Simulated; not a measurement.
Here is a crystal structure:

```
K Mg H
1.0
     3.96007    0.00000    0.00000
     0.00000    3.96007    0.00000
     0.00000    0.00000    4.15807
K Mg H
1 1 3
Direct
  0.00000 0.00000 0.00000
  0.50000 0.50000 0.50000
  0.00000 0.50000 0.50000
  0.50000 0.00000 0.50000
  0.50000 0.50000 0.00000
```

Say what kind of structure these coordinates give.

Answer. It has the composition KMgH3. Its lattice is primitive tetragonal, its space group P4/mmm (No. 123). Content of the cell: 1 K, 1 Mg, 3 H (Z = 1). The polyhedra are MgH6 octahedra; they share corners. The neighbours of K are twelve H in a cuboctahedral arrangement at 2.80 to 2.87 Å. Mg is linked to six H in an octahedral arrangement at 1.98 to 2.08 Å. H bonds to four K and two Mg in a distorted octahedral arrangement (2.80 to 2.87 Å to K, 1.98 to 2.08 Å to Mg). The bonds build a three-dimensional framework.

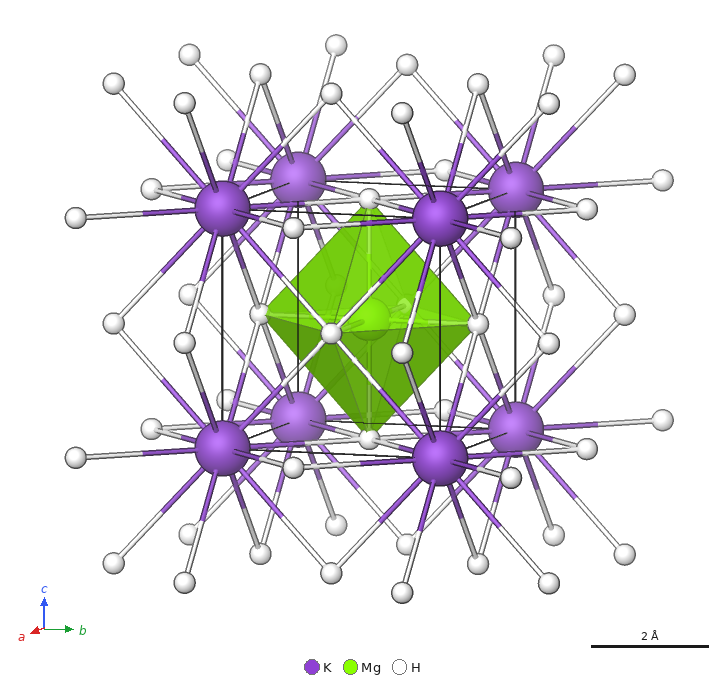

Structure drawing (polyhedral), viewed slightly off an axis. Atoms at the boundary of the conventional unit cell (the box) are drawn once for each face, edge or corner they touch. Some neighbours outside the box are added.

Source of the structure: a structure as deposited in the Crystallography Open Database. The cell was then strained or its atoms displaced on purpose. An electronic-structure calculation with the program was run on it.

Run time: the PBE single point behind this (5 atoms in its input) took 4 s of wall time on one thread (processor not recorded). The program was a development build.
